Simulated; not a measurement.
# Si: Ga on a Si site, part 3 of 3

Aim: make a Ga on a Si site in a supercell of 32 atoms of Si, relax it, in the charges 0, -1, and find its formation energy, moment and surroundings.

DFT LDA, scalar-relativistic, plane waves, PAW. Earlier steps stand in the parts before.

### Step 14. Charge state -1

The start is the relaxed geometry of the nearest charge, nudged a little.

input.yaml reads:

```yaml
crystal:
  lattice:
    - [5.4019422732, -5.4019422732, -5.4019422732]
    - [-5.4019422732, -5.4019422732, 5.4019422732]
    - [-5.4019422732, 5.4019422732, -5.4019422732]
  atoms:
    - { symbol: Ga, position: [0.0001535749, 0.2500304026, 0.4954940679] }
    - { symbol: Si, position: [1.0003757674, 0.4991683862, 0.2480507974] }
    - { symbol: Si, position: [1.0003680865, 0.7498284043, 0.9995598849] }
    - { symbol: Si, position: [0.7488269533, 0.2498474389, 0.7488836371] }
    - { symbol: Si, position: [1.0003733509, 0.9983256382, 0.7489007864] }
    - { symbol: Si, position: [0.7488339513, 0.4991586792, 0.499562832] }
    - { symbol: Si, position: [0.7510543799, 0.749000592, 0.2502585072] }
    - { symbol: Si, position: [0.5003664215, 0.249834497, -0.0004394212] }
    - { symbol: Si, position: [0.7510545311, 1.0005313072, 0.9987152724] }
    - { symbol: Si, position: [0.5012233694, 0.5013933238, 0.7511205756] }
    - { symbol: Si, position: [0.5003704166, 0.7498349251, 0.4995654402] }
    - { symbol: Si, position: [0.2496811574, 0.2498484719, 0.2480361291] }
    - { symbol: Si, position: [0.4995266647, 0.000543115, 0.2502723168] }
    - { symbol: Si, position: [0.2518994009, 0.5013777715, 1.0004103348] }
    - { symbol: Si, position: [0.2518985785, 0.7506975433, 0.7511036855] }
    - { symbol: Si, position: [0.249680528, -0.0016834626, 0.4995621006] }
    - { symbol: Si, position: [0.2527345598, 0.498212684, 0.7461510364] }
    - { symbol: Si, position: [0.2505488316, 0.7487561998, 0.4995824219] }
    - { symbol: Si, position: [0.2490996366, -0.0003187699, 0.2493989527] }
    - { symbol: Si, position: [0.0003729284, 0.4999981021, -0.0015220991] }
    - { symbol: Si, position: [0.2505522259, 0.2498569862, -0.0015162262] }
    - { symbol: Si, position: [0.0003693956, 0.7487461916, 0.7497315548] }
    - { symbol: Si, position: [0.0019212164, -0.0021233992, 0.5009213241] }
    - { symbol: Si, position: [0.7502079893, 0.4985767481, 0.249403696] }
    - { symbol: Si, position: [0.0016772911, 0.2514242769, 0.252805584] }
    - { symbol: Si, position: [0.7516556616, 0.7509627009, 0.0006900559] }
    - { symbol: Si, position: [0.7502037605, -0.0003158682, 0.7483006859] }
    - { symbol: Si, position: [0.4992727563, 0.5000005578, 0.4995795621] }
    - { symbol: Si, position: [0.7489670939, 0.2502045527, 0.4983974562] }
    - { symbol: Si, position: [0.5014729417, 0.750948106, 0.2508342089] }
    - { symbol: Si, position: [0.5014817259, 0.0011055609, 0.0006858697] }
    - { symbol: Si, position: [0.4992678286, 0.249848712, 0.74973362] }
  host:
    lattice:
      - [0.0, 2.7009711366, 2.7009711366]
      - [2.7009711366, 0.0, 2.7009711366]
      - [2.7009711366, 2.7009711366, 0.0]
    atoms:
      - { symbol: Si, position: [0.75, 0.75, 0.75] }
      - { symbol: Si, position: [0.5, 0.5, 0.5] }
total_charge: -1
basis:
  ecutwfc: 420
  xc_grid: 2
kpoints:
  mp_grid: { grid: [3, 3, 3], shift: [0.0, 0.0, 0.0] }
hamiltonian:
  xc: lda
scf:
  occupations: { method: gaussian, width: 0.02 }
output:
  forces: true
  stress: false
  eigenvalues: true
  charged_corrections:
    defect_position: [0.0, 0.25, 0.5]
    epsilon: [[13.2637, 0.0, 0.0], [0.0, 13.2637, 0.0], [0.0, 0.0, 13.2637]]
  write_density: true
  write_potential: true
  elf: true
  volumetric_format: npy
relax:
  adjacent_minimum: "off"
  f_tol: 0.025
  max_steps: 45
```

Command:

```sh
> dft run input.yaml --threads 4 --pin off --max-ram 8192MiB --backend cpu --events-out ev --progress --plain --runs-dir out
```

The log of the run, cut to the lines that bear on the results:

```text
Warning: RAYON_NUM_THREADS=4 ignored (pool sized by the plan → 4); use --threads N
[...]
Pseudopotentials: kind: paw
Pseudopotential: Ga, paw, valence charge 13, recommended cutoff 420 eV (normal), Ga.paw
Pseudopotential: Si, paw, valence charge 4, recommended cutoff 420 eV (normal), Si.paw
Functional definition: SPW92
[...]
Crystal: 32 atoms, lattice volume = 630.536 Å³
[...]
Fermi energy:    6.651239 eV
[...]
--- Forces (eV/Å), atoms counted from 1 ---
  atom   1  Ga    -0.00225164     0.00211313    -0.00332761
  atom   2  Si     0.00099374     0.00090934     0.00048007
  atom   3  Si     0.00044124    -0.00055412    -0.00059029
  atom   4  Si    -0.00027767     0.00051621     0.00083036
  atom   5  Si     0.00061379     0.00060426     0.00066582
  atom   6  Si    -0.00003129     0.00017110    -0.00042382
  atom   7  Si    -0.00016982     0.00000012     0.00084703
  atom   8  Si    -0.00023848    -0.00066589    -0.00012472
[...]
```

### Step 15. The output, continued: Ga on a Si site (a), charge -1, atoms relaxed at the host's cell

Output, continued:

```text
  atom  28  Si     0.00025870    -0.00042375     0.00022215
  atom  29  Si     0.00150856    -0.00041881     0.00032270
  atom  30  Si    -0.00071738     0.00017866    -0.00066299
  atom  31  Si     0.00016986    -0.00046480     0.00013484
  atom  32  Si    -0.00063350     0.00018181    -0.00040136
  max |Σ_I F_I| component: 1.02e-5 eV/Å
--- Charged-cell corrections in eV (Makov–Payne, q = -1.000 e, ε = 13.264) ---
  F (periodic)     = -22568.225174  (uncorrected; the corrections below are reported, never added to it)
  E_corr1          = +0.182847  (monopole, q²α_M/2εL)
  F Makov-Payne    = -22568.042327  (F + E_corr1; no measured alignment; for a localised charge, not one spread in a band: unchecked)
  no potential alignment in this run, which stands beside a crystal: run the host's input off dft write-host-input, and read the two finished runs by dft place-levels (neither reads a slab, a wire or a sheet, whose cell leaves a vacuum)
--- Band table (eV; the first three rows and the last of 14) ---
[... 4 lines left out ...]
--- Relaxed structure (4 steps of the walk, 4 accepted, 0 SCFs on fresh bases) ---
  F+E_penalty+E_count = -22568.22517399 eV   max|allowed force component| = 3.327e-3 eV/Å
  atoms:
    - { symbol: Ga, position: [0.00040807511317488, 0.2497596884998909, 0.49927131407391895] }
    - { symbol: Si, position: [1.0005247234672807, 0.49861239231572785, 0.2474047003036662] }
    - { symbol: Si, position: [1.0004436985348815, 0.74977255088235, 0.999394339920315] }
    - { symbol: Si, position: [0.7484361277255982, 0.24979971843203053, 0.7482476998363731] }
    - { symbol: Si, position: [1.000524513757628, 0.9977539985882395, 0.748251051550914] }
    - { symbol: Si, position: [0.7483817357403049, 0.49857383538432387, 0.49943780183397596] }
    - { symbol: Si, position: [0.7517578889078915, 0.7489482506165998, 0.2507439597339304] }
    - { symbol: Si, position: [0.5004496255132638, 0.24975900138637222, -0.0006017423404165445] }
    - { symbol: Si, position: [0.7516876150613283, 1.0010224512618207, 0.998546870715562] }
    - { symbol: Si, position: [0.5013671666181133, 0.5019341000230513, 0.7516070149793077] }
    - { symbol: Si, position: [0.5004190054016455, 0.7497530696348316, 0.4993717547037815] }
    - { symbol: Si, position: [0.2492884847765546, 0.24979876660679842, 0.2474043937969138] }
    - { symbol: Si, position: [0.49967280829682215, 0.001096459643427014, 0.2507666436974459] }
    - { symbol: Si, position: [0.2525612854543696, 0.5018735068763823, 1.0002426889369596] }
    - { symbol: Si, position: [0.2526086204265425, 0.750633152929532, 0.7515725435945425] }
    - { symbol: Si, position: [0.24922161962580844, -0.002275396798910728, 0.49944055532600534] }
    - { symbol: Si, position: [0.2519842837464614, 0.5012764728782354, 0.750923880724458] }
    - { symbol: Si, position: [0.2507049723576182, 0.7488764963076477, 0.4995046345152052] }
    - { symbol: Si, position: [0.24926641910784342, -0.00045410155494954524, 0.2492141660906214] }
    - { symbol: Si, position: [0.0005117583606820686, 0.5000189013305045, -0.0015003155978713656] }
    - { symbol: Si, position: [0.25071504251897564, 0.24983759950252132, -0.0014722817086870751] }
    - { symbol: Si, position: [0.0005021850940312877, 0.7488267413336517, 0.7496180541954273] }
    - { symbol: Si, position: [0.0004865022846006206, -0.0017270313630686762, 0.4994772736716927] }
    - { symbol: Si, position: [0.7502530271969825, 0.4985618700182655, 0.24920590947297516] }
    - { symbol: Si, position: [0.00047937794986799927, 0.24978875194178773, 0.2477767715467844] }
    - { symbol: Si, position: [0.7516912526152671, 0.750824971398119, 0.0004979546814151466] }
    - { symbol: Si, position: [0.7502439435605609, -0.000466799034127353, 0.7481967509981619] }
    - { symbol: Si, position: [0.4995124613595136, 0.5000233790802693, 0.49949939377871694] }
    - { symbol: Si, position: [0.748949502514771, 0.24985976254956366, 0.49951300457857983] }
    - { symbol: Si, position: [0.5014546561481721, 0.7507695839804045, 0.2505792058661523] }
    - { symbol: Si, position: [0.5014667469284999, 0.0009871923199713528, 0.0004729214406155591] }
    - { symbol: Si, position: [0.4995178493349456, 0.2498010383287373, 0.7496257350825584] }
```

It took 4.1 min on 4 threads of AMD EPYC (Zen 3), shared host; peak memory 1.9 GiB.

The steps of the relaxation:

| step | energy from step 1 (eV/cell) | largest force component (eV/Å) |
| --- | --- | --- |
| 1 | 0.0000 | 0.5901 |
| 2 | -0.0476 | 0.1869 |
| 3 | -0.0530 | 0.0034 |
| 4 | -0.0530 | 0.0033 |

Step 1 is the start. Step 4 solves the same geometry again.

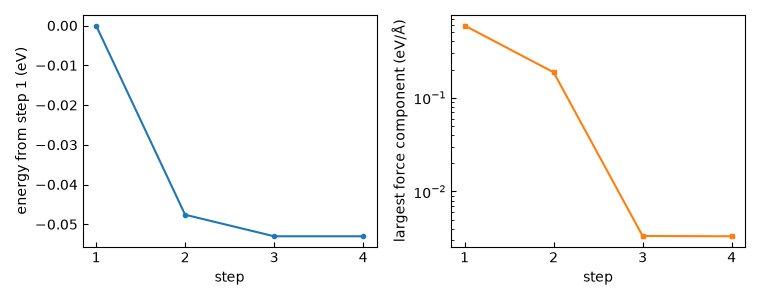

Energy and largest force along the relaxation.

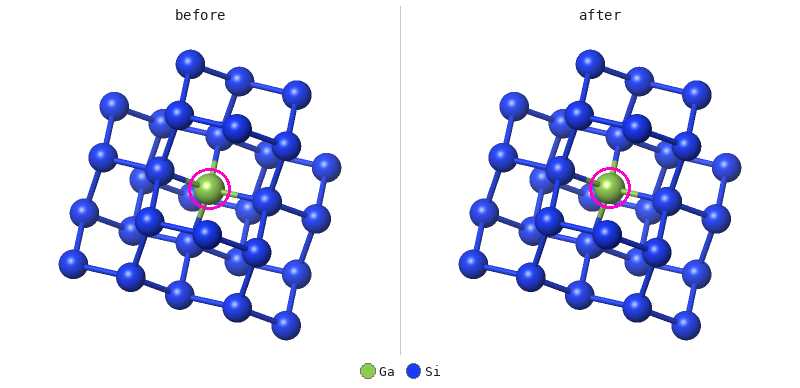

Before and after, at one scale. Each atom of the cell is drawn once, at one copy chosen for all pictures, so bonds across the cell's faces may be missing.

The atom that moved most is Si17, by 0.05 Å.

For the maps the cell is shifted so that the defect's site lies at its middle.

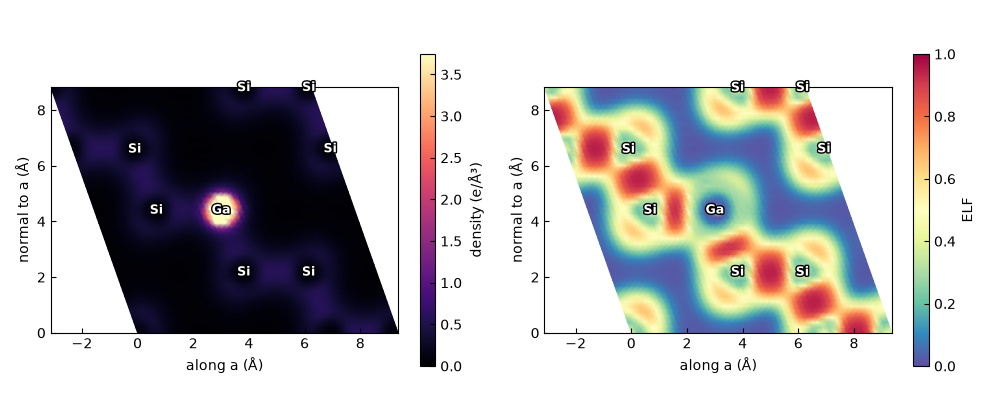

Density (left) and ELF (right) in a lattice plane of the grid's cell (edges 9.36 and 9.36 Å, at 0.505 of the third edge), which holds Ga and Si. Only atoms in the plane are labelled; the density scale stops at 3.75 e/Å³. Both are smooth fields of the valence electrons: close to the nuclei they are not physical.

Outside the cores ELF peaks at 0.95 on the Si–Si line, 1.2 Å from Si; 0.93 on the Si–Ga line, 1.0 Å from Si.

### Step 16. Energies of the defect

| charge | E(defect cell) - E(host) (eV) | image and alignment correction (eV) | over the neutral state, Fermi level at the valence top (eV) | formation energy (eV) | moment over the host's (μB) | largest move (Å) | neighbours |
| --- | --- | --- | --- | --- | --- | --- | --- |
| 0 | -3097.817 | 0.000 | 0.000 | 0.52 | 0.00 | 0.02 | 4 Si at 2.36 Å |
| -1 | -3091.483 | 0.082 | 0.199 | 0.72 | 0.00 | 0.02 | 4 Si at 2.35 Å |

Atoms are taken from and returned to the elements' standard states: Si -608.647 eV, Ga -3706.981 eV an atom at this level. Charged cells are corrected for image charges with the static dielectric tensor and aligned with the host's potential at far atoms (dft place-levels); the valence top of the host lies at 6.219 eV on the runs' scale, and no band-filling term is added.

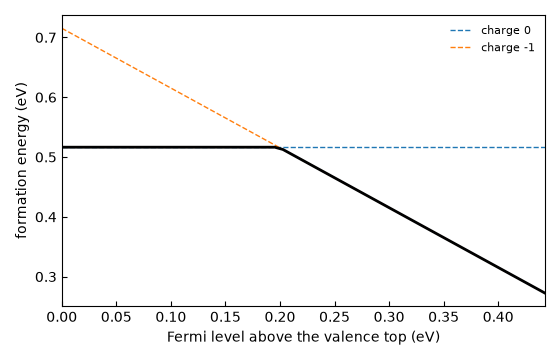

Energy of each charge state across the host's gap; the heavy line is the lowest.

### Step 17. Summary of results

What follows sums up all 3 parts. Changes of volume or cell count from the first structure of part 1.

```
                                                                 quantity                                                                      value
                                              relaxed cell (conventional)  a = 5.402 Å, b = 5.402 Å, c = 5.402 Å, α = 90.00°, β = 90.00°, γ = 90.00°
                                                     space group (0.01 Å)                                                            Fd-3m (No. 227)
                                                                   volume                                                              19.70 Å³/atom
                                                                 host gap                                                                    0.44 eV
                                                formation energy, neutral                                                                    0.52 eV
                                                          moment, neutral                                                                    0.00 μB
               nearest atoms after relaxation, one image of each, neutral                                                             4 Si at 2.36 Å
                                       level (0/-1) above the valence top                                                                    0.20 eV
step 4, run with n_extra_bands 32, dr2_threshold 1.0e-09 (against step 3)                                                               0.0 meV/atom
                             step 6, run with ecutwfc 30 (against step 5)                                              converged; not a sound result
```

What this shows: Relaxation lowered the volume by 2.3 %. Forming the neutral defect takes 0.52 eV with the elements as reservoirs. The neutral defect adds no moment in this cell, where a carrier can spread over band states. Among the charges computed the stable one is 0 at the valence top, changing to -1 at 0.20 eV, in a gap of 0.44 eV. The alignment term, up to 0.10 eV here, is marked as doubtful by the program in a cell of this size. Levels are placed in the host's Kohn-Sham gap, which is usually too small at this level and squeezes them. A cell of 32 sites leaves finite-size errors of tenths of an eV, or more where the defect fills or empties host bands. Other minima may exist. Where the defect's electrons or holes spill into a band, band filling in so small a cell adds more. Some runs ended without the moments they were started with.
